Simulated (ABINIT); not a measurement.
# Phonon dispersion of GaP

GaP (space group F4̄3m, No. 216), a = 5.392 Å. The phonons were computed with LDA in ABINIT by linear response on a 4 × 4 × 4 mesh of wavevectors (a plane-wave cutoff of 599 eV and 8 × 8 × 8 k-points), at the computed lattice constants. The density of states is smoothed a little.

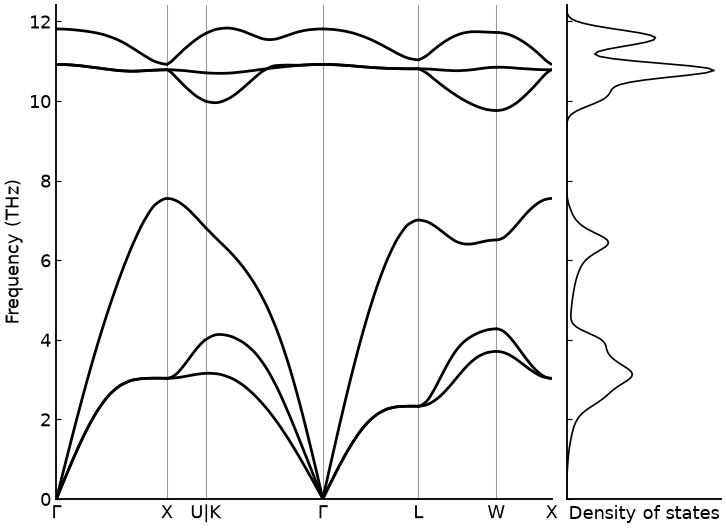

## Exercises

1. Which of the acoustic branches coincide along a line from Γ?
2. What is the highest frequency on the path, in THz and in cm⁻¹?
3. What do the slopes of the acoustic branches at Γ tell?
4. What is the widest gap in the spectrum on these lines?

## Answers

1. Along Γ–X, for example, the two lowest branches coincide: they are the transverse acoustic pair, which reaches 3.03 THz at X.
2. 11.83 THz, which is 395 cm⁻¹.
3. The slopes of the acoustic branches next to Γ give speeds of sound towards X of 3.6 km/s for the two transverse waves and 5.9 km/s for the longitudinal one.
4. It runs from 7.55 to 9.76 THz, with three branches below it.

Measured cost of this study's runs, whether or not they are used above (ABINIT, LDA, GaP, 2 atoms, k-mesh 8×8×8, cutoff 22 Ha), on shared hosts:

| run | q-mesh | hardware | wall time |
| --- | --- | --- | --- |
| single point | – | 4 MPI ranks of Arm Neoverse V1 | 5.8 s |
| phonons by linear response | 4×4×4 | 4 MPI ranks of Arm Neoverse V1 | 29 min |
| phonon dispersion | 4×4×4 | 1 thread of Arm Neoverse V1 | 0.87 s |

Each time is that of one step. Some steps read the files of earlier runs, which need not all be listed here.
